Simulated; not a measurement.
# How the atoms sit in HfSO

HfSO in the cubic space group P2₁3, a = 5.646 Å. This is the relaxed structure, by PBEsol.

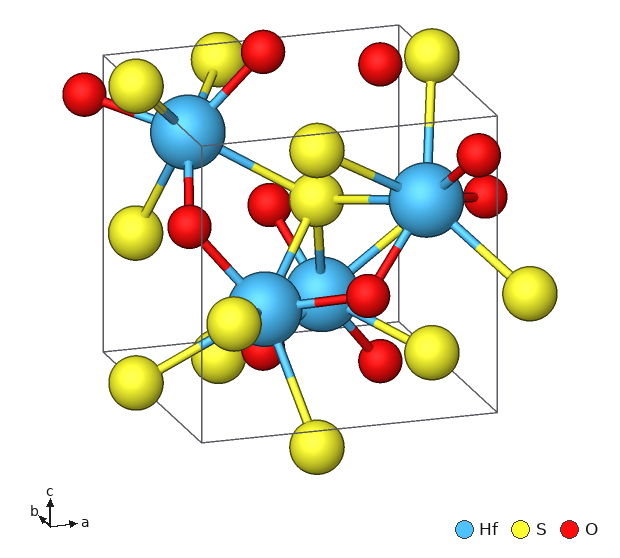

The frame is the conventional cell. Atoms beyond the cell are drawn where they complete the neighbours of those inside.

Each Hf has four S and three O neighbours, three at 2.06 Å and four at 2.57–2.70 Å. Each S is bound to four Hf. Each O is bound to three Hf. The bonds link all atoms into one three-dimensional net.

With 4 formula units in a cell of 180.0 Å³ the density is 8.36 g/cm³. The structure is taken as given: this run doesn't tell whether it is the form that the compound takes at room conditions.

Measured cost: 36 s on 4 threads of Arm Neoverse N1, shared host (cell relaxation, PBEsol, HfSO, 12 atoms, k-mesh 5×5×5, cutoff 420 eV).
